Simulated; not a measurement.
Input

```
crystal:
  lattice:
    - [4.069, 0.0, 0.0]
    - [0.0, 4.069, 0.0]
    - [0.0, 0.0, 4.069]
  atoms:
    - { symbol: "Y", position: [0.0, 0.0, 0.0] }
    - { symbol: Pt, position: [0.0, 0.5, 0.5] }
    - { symbol: Pt, position: [0.5, 0.0, 0.5] }
    - { symbol: Pt, position: [0.5, 0.5, 0.0] }
basis:
  ecutwfc: 420
kpoints:
  mp_grid: { grid: [10, 10, 10] }
hamiltonian:
  xc: pbe
scf:
  occupations: { method: gaussian, width: 0.1 }
output:
  forces: true
  stress: true
  eigenvalues: true
  populations: true
  write_density: true
  write_potential: true
  elf: true
  volumetric_format: npy
```

Run with:

```sh
dft run input.yaml --threads 1 --pin off --max-ram 2560MiB --backend cpu --events-out ev --progress --plain --runs-dir out
```

Below, planes, directions and counts refer to the conventional cell (a = 4.07 Å, b = 4.07 Å, c = 4.07 Å, α = 90.00°, β = 90.00°, γ = 90.00°).

Space group Pm-3m; computed pressure about 7 GPa in this cell; computed without spin polarisation.

Computed with DFT PBE, scalar-relativistic, plane waves, PAW.

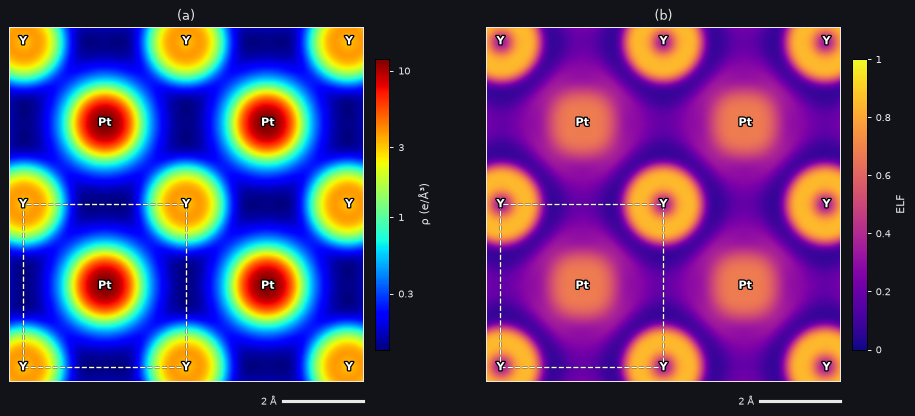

YPt$_{3}$. (a) valence charge density (pseudo); (b) electron localisation function on the (010) plane of the conventional cell.

What do the fields say about this system?

Atoms in the plane: Y and Pt. Y–Pt (2.88 Å): ρ is about 0.26 e/Å³ halfway; the ELF is about 0.20 at the midpoint: no localised pair shows between them. Between the atoms the lowest density in this plane is 0.12 e/Å³. The features right at Y and Pt lie inside the PAW spheres, where the map follows smoothed inner orbitals and isn't to be read closely.

Does the calculation make it a metal, or give it a gap?

It is gapless in this calculation (a metal or semimetal).

Timing: the PBE single point behind this (4 atoms in its input) took 18 s of wall time on one thread of Arm Neoverse N1, with a peak memory of 0.46 GiB. The host was shared, so the time is rough. The program was a development build.
